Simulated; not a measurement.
# ZrHO (sextet): one geometry, many settings at a displaced geometry (v2)

What do other methods and options give for ZrHO (sextet) at this geometry, and how long do they take?

Computed with an electronic-structure code, Gaussian basis. Level: the settings change from run to run.

34 further runs of the same task are left out: 12 for a known fault of the program, 9 that didn't finish, 13 set aside as unsound or not needed.

**1. The geometry**

The geometry is a PBE0/def2-TZVP stationary point (not a proven minimum) with its atoms shifted at random (size 0.100 Å). No spin-orbit coupling is included. Elements past krypton take def2 core potentials.

3 atoms, charge 0, spin multiplicity 6.

Atoms are counted from 1 here; the program's logs count them from 0.

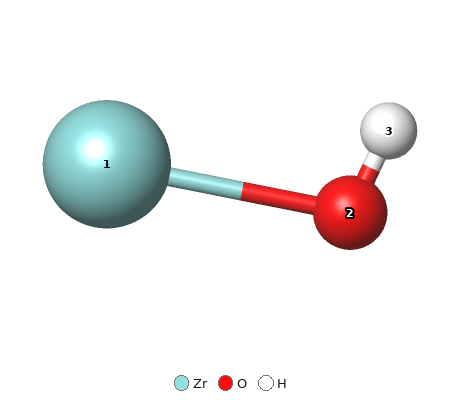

The geometry (zirconium light teal, oxygen red, hydrogen white); atoms are numbered from 1 in the order of the file.

Coordinates:

```xyz
3

Zr    0.0844   -0.2313    1.8280
O    -0.0805   -0.3389   -0.7781
H    -0.0039    0.5702   -1.0499
```

**2. MP2 on ROHF/def2-SVP**

The input, in.yaml:

```yaml
crystal:
  periodic: [false, false, false]
  atoms:
    - {symbol: Zr, position_ang: [0.084376, -0.231326, 1.828006]}
    - {symbol: O, position_ang: [-0.080498, -0.338914, -0.778133]}
    - {symbol: H, position_ang: [-0.003878, 0.570239, -1.049873]}
basis:
  gaussian: {orbitals: def2-SVP}
magnetization: {spin_polarized: false, initial_magnetization: 5}
correlation: {method: mp2, electrons: valence}
accuracy: high
output: {forces: true}
```

Command:

```bash
> dft run in.yaml --threads 1 --pin off --events-out ev --progress --plain --max-ram 2393MiB
```

Standard output (excerpt; [...] marks lines left out):

```text
Functional definition: HF
  name "HF"
  cite "Fock, Z. Phys. 61, 126 (1930) doi:10.1007/BF01340294"
  parent pbe
[...]
998 factors; integrals over basis functions are off by at most 2.9e-9 eV
[...]
mean field -3313.07271564 eV, -121.7531766186 hartree, gradient 2.4e-8 eV, S^2 8.750000; 21 other end points of the search recorded, 0 dependent functions left out
[...]
1 core orbitals not correlated: weight in the atoms' cores, before any rotation towards them, 1.000 or more for the frozen orbitals, at most 0.000 for the correlated occupied ones
reference -3313.07271564 eV, -121.7531766186 hartree; 12, 7 occupied and 37, 42 virtual orbitals, 998 factors
second order -8.30748646 eV of doubles, -0.16164394 eV of singles
[...]
Total energy: -3321.54184605 eV, -122.0644114205 hartree
Atom 0 at     0.084376    -0.231326     1.828006 Å, force     0.000528    -0.018762     0.041330 eV/Å
Atom 1 at    -0.080498    -0.338914    -0.778133 Å, force    -0.105226    -1.264667     0.400953 eV/Å
Atom 2 at    -0.003878     0.570239    -1.049873 Å, force     0.104698     1.283429    -0.442283 eV/Å
Dipole moment:    -0.013436     0.172634    -0.525472 e Å
```

Run time: 16 s. Hardware: 1 thread of Arm Neoverse V1, shared host.

**3. MP2 on UHF/def2-SVP**

Edit in.yaml of step 2 so:

```diff
@@ -8,5 +8,4 @@
   gaussian: {orbitals: def2-SVP}
-magnetization: {spin_polarized: false, initial_magnetization: 5}
-correlation: {method: mp2, electrons: valence}
-accuracy: high
+magnetization: {spin_polarized: true, initial_magnetization: 5}
+correlation: {method: mp2, electrons: all}
 output: {forces: true}
```

The command is unchanged.

Standard output (excerpt; [...] marks lines left out):

```text
Functional definition: HF
  name "HF"
  cite "Fock, Z. Phys. 61, 126 (1930) doi:10.1007/BF01340294"
  parent pbe
[...]
511 factors; integrals over basis functions are off by at most 7.5e-4 eV
[...]
mean field -3313.29284701 eV, -121.7612662972 hartree, gradient 5.2e-10 eV, S^2 8.759876; 21 other end points of the search recorded, 0 dependent functions left out
reference -3313.29284701 eV, -121.7612662972 hartree; 13, 8 occupied and 37, 42 virtual orbitals, 511 factors
second order -8.26617197 eV of doubles, -0.00000000 eV of singles
[...]
Total energy: -3321.55901898 eV, -122.0650425140 hartree
Atom 0 at     0.084376    -0.231326     1.828006 Å, force     0.000550    -0.018956     0.042031 eV/Å
Atom 1 at    -0.080498    -0.338914    -0.778133 Å, force    -0.102948    -1.237635     0.392867 eV/Å
Atom 2 at    -0.003878     0.570239    -1.049873 Å, force     0.102398     1.256591    -0.434898 eV/Å
Dipole moment:    -0.014134     0.168875    -0.530795 e Å
```

Wall time 7 s (1 thread of Arm Neoverse V1, shared host).

From the report: ⟨S²⟩ of the determinant 8.760 (pure sextet: 8.75).

**4. BCCD on ROHF/def2-SVP**

Edit in.yaml of step 3 so:

```diff
@@ -8,4 +8,3 @@
   gaussian: {orbitals: def2-SVP}
-magnetization: {spin_polarized: true, initial_magnetization: 5}
-correlation: {method: mp2, electrons: all}
-output: {forces: true}
+magnetization: {spin_polarized: false, initial_magnetization: 5}
+correlation: {method: bccd, electrons: outside_noble_gas}
```

Same command.

Standard output (excerpt; [...] marks lines left out):

```text
Functional definition: HF
  name "HF"
  cite "Fock, Z. Phys. 61, 126 (1930) doi:10.1007/BF01340294"
  parent pbe
[...]
511 factors; integrals over basis functions are off by at most 7.5e-4 eV
[...]
mean field -3313.07260515 eV, -121.7531725579 hartree, gradient 6.7e-10 eV, S^2 8.750000; 46 other end points of the search recorded, 0 dependent functions left out
[...]
determinant -3313.07260515 eV, -121.7531725579 hartree, with singles and doubles -3318.47880959 eV, -121.9518469067 hartree
determinant -3313.07063793 eV, -121.7531002639 hartree, with singles and doubles -3318.47621181 eV, -121.9517514400 hartree
determinant -3312.92583273 eV, -121.7477787712 hartree, with singles and doubles -3318.34964841 eV, -121.9471003211 hartree
determinant -3312.91186726 eV, -121.7472655494 hartree, with singles and doubles -3318.33318401 eV, -121.9464952655 hartree
[...]
determinant -3312.63383670 eV, -121.7370481148 hartree, with singles and doubles -3318.04250578 eV, -121.9358130373 hartree
determinant -3312.61968761 eV, -121.7365281453 hartree, with singles and doubles -3318.10694663 eV, -121.9381811948 hartree
determinant -3312.60212689 eV, -121.7358828008 hartree, with singles and doubles -3318.09325262 eV, -121.9376779496 hartree
determinant -3312.56444489 eV, -121.7344980129 hartree, with singles and doubles -3317.96135938 eV, -121.9328309622 hartree
5 core orbitals not correlated: weight in the atoms' cores, before any rotation towards them, 0.954 or more for the frozen orbitals, at most 0.060 for the correlated occupied ones
reference -3313.07260515 eV, -121.7531725579 hartree; 8, 3 occupied and 37, 42 virtual orbitals, 511 factors
second order -4.75375452 eV of doubles, -0.07598694 eV of singles
cycle   1  -5.40429109 eV  change    3.4e-3 eV  update   3.7e-3
[...]
cycle  13  -5.40310205 eV  change   -4.8e-7 eV  update   1.1e-5
Total energy: -3318.47570720 eV, -121.9517328959 hartree
```

It took 74 s on 1 thread of Arm Neoverse V1, shared host.

From the report: correlation -5.4031 eV; largest double amplitude 0.04.

**5. CCSD(T) on ROHF/def2-SVP**

Edit in.yaml of step 4 so:

```diff
@@ -9,2 +9,3 @@
 magnetization: {spin_polarized: false, initial_magnetization: 5}
-correlation: {method: bccd, electrons: outside_noble_gas}
+correlation: {method: ccsd_t, electrons: valence}
+accuracy: high
```

Same command.

Standard output (excerpt; [...] marks lines left out):

```text
Functional definition: HF
  name "HF"
  cite "Fock, Z. Phys. 61, 126 (1930) doi:10.1007/BF01340294"
  parent pbe
[...]
998 factors; integrals over basis functions are off by at most 2.9e-9 eV
[...]
mean field -3313.07271564 eV, -121.7531766186 hartree, gradient 2.4e-8 eV, S^2 8.750000; 48 other end points of the search recorded, 0 dependent functions left out
[...]
determinant -3313.07271564 eV, -121.7531766186 hartree, with singles and doubles -3322.14062462 eV, -122.0864161271 hartree
determinant -3313.07075210 eV, -121.7531044598 hartree, with singles and doubles -3322.13805133 eV, -122.0863215604 hartree
determinant -3312.92593354 eV, -121.7477824756 hartree, with singles and doubles -3322.00481938 eV, -122.0814253765 hartree
determinant -3312.91196910 eV, -121.7472692920 hartree, with singles and doubles -3321.98645474 eV, -122.0807504884 hartree
[...]
determinant -3312.61978066 eV, -121.7365315649 hartree, with singles and doubles -3321.69441758 eV, -122.0700183206 hartree
determinant -3312.60222785 eV, -121.7358865109 hartree, with singles and doubles -3321.67762303 eV, -122.0694011324 hartree
determinant -3312.56455085 eV, -121.7345019069 hartree, with singles and doubles -3321.60827571 eV, -122.0668526656 hartree
1 core orbitals not correlated: weight in the atoms' cores, before any rotation towards them, 1.000 or more for the frozen orbitals, at most 0.000 for the correlated occupied ones
reference -3313.07271564 eV, -121.7531766186 hartree; 12, 7 occupied and 37, 42 virtual orbitals, 998 factors
second order -8.30748646 eV of doubles, -0.16164394 eV of singles
cycle   1  -9.06987359 eV  change   -1.7e-6 eV  update   9.1e-6
[...]
cycle  27  -9.06987082 eV  change   9.6e-10 eV  update   1.9e-9
perturbative correction -0.16193794 eV, -0.0059511097 hartree
Total energy: -3322.30452441 eV, -122.0924393332 hartree
```

Wall time 3.6 min (1 thread of Arm Neoverse V1, shared host); peak memory 0.29 GiB.

From the report: correlation -9.2318 eV; T1 0.019; largest double amplitude 0.04.

**6. CCSD(T) on UHF/def2-SVPD**

The input, in.yaml:

```yaml
crystal:
  periodic: [false, false, false]
  atoms:
    - {symbol: Zr, position_ang: [0.084376, -0.231326, 1.828006]}
    - {symbol: O, position_ang: [-0.080498, -0.338914, -0.778133]}
    - {symbol: H, position_ang: [-0.003878, 0.570239, -1.049873]}
basis:
  gaussian: {orbitals: def2-SVPD}
magnetization: {spin_polarized: true, initial_magnetization: 5}
correlation: {method: ccsd_t, electrons: outside_noble_gas}
```

Launched as before.

Standard output (excerpt; [...] marks lines left out):

```text
Functional definition: HF
  name "HF"
  cite "Fock, Z. Phys. 61, 126 (1930) doi:10.1007/BF01340294"
  parent pbe
[...]
619 factors; integrals over basis functions are off by at most 1.2e-3 eV
[...]
mean field -3313.43601304 eV, -121.7665275515 hartree, gradient 4.0e-10 eV, S^2 8.760837; 53 other end points of the search recorded, 0 dependent functions left out
determinant -3313.43601304 eV, -121.7665275515 hartree, with singles and doubles -3318.98170947 eV, -121.9703281364 hartree
determinant -3313.43407044 eV, -121.7664561623 hartree, with singles and doubles -3318.97891089 eV, -121.9702252906 hartree
determinant -3313.30145950 eV, -121.7615828003 hartree, with singles and doubles -3318.85333486 eV, -121.9656104567 hartree
determinant -3313.29174598 eV, -121.7612258348 hartree, with singles and doubles -3318.83949391 eV, -121.9651018108 hartree
[...]
determinant -3311.19191290 eV, -121.6840583924 hartree, with singles and doubles -3316.64041919 eV, -121.8842873054 hartree
determinant -3311.03436107 eV, -121.6782684696 hartree, with singles and doubles -3316.85825950 eV, -121.8922927894 hartree
determinant -3311.01925490 eV, -121.6777133280 hartree, with singles and doubles -3316.62283186 eV, -121.8836409833 hartree
determinant -3313.22886567 eV, -121.7589150262 hartree, with no singles and doubles
5 core orbitals not correlated: weight in the atoms' cores, before any rotation towards them, 0.924 or more for the frozen orbitals, at most 0.083 for the correlated occupied ones
reference -3313.43601304 eV, -121.7665275515 hartree; 8, 3 occupied and 52, 57 virtual orbitals, 619 factors
second order -4.96355520 eV of doubles, -0.00000000 eV of singles
cycle   1  -5.56348124 eV  change    4.8e-8 eV  update   8.5e-6
perturbative correction -0.11008648 eV, -0.0040456034 hartree
Total energy: -3319.10958075 eV, -121.9750273194 hartree
```

Run time: 4.9 min. Hardware: 1 thread of Arm Neoverse V1, shared host; peak memory 0.31 GiB.

From the report: ⟨S²⟩ of the determinant 8.761 (pure sextet: 8.75); correlation -5.6736 eV; T1 0.016; largest double amplitude 0.03.

**7. All runs side by side**

```csv
level,correlated,functions,energy (eV),time
MP2 on ROHF/def2-SVP,valence,50,-3321.5418,16 s
MP2 on UHF/def2-SVP,all,50,-3321.5590,7 s
BCCD on ROHF/def2-SVP,outside noble gas,50,-3318.4757,74 s
CCSD(T) on ROHF/def2-SVP,valence,50,-3322.3045,3.6 min
CCSD(T) on UHF/def2-SVPD,outside noble gas,65,-3319.1096,4.9 min
```

**8. Results**

| quantity | value |
| --- | --- |
| runs | 5 |
| quickest | MP2 on UHF/def2-SVP, 7 s |
| slowest | CCSD(T) on UHF/def2-SVPD, 4.9 min |

What this shows: Total energies in different bases, with other cores or another treatment of relativity can't be set against each other. CCSD(T) on UHF/def2-SVPD took 42 times as long as MP2 on UHF/def2-SVP; the jobs differ in more than the method.
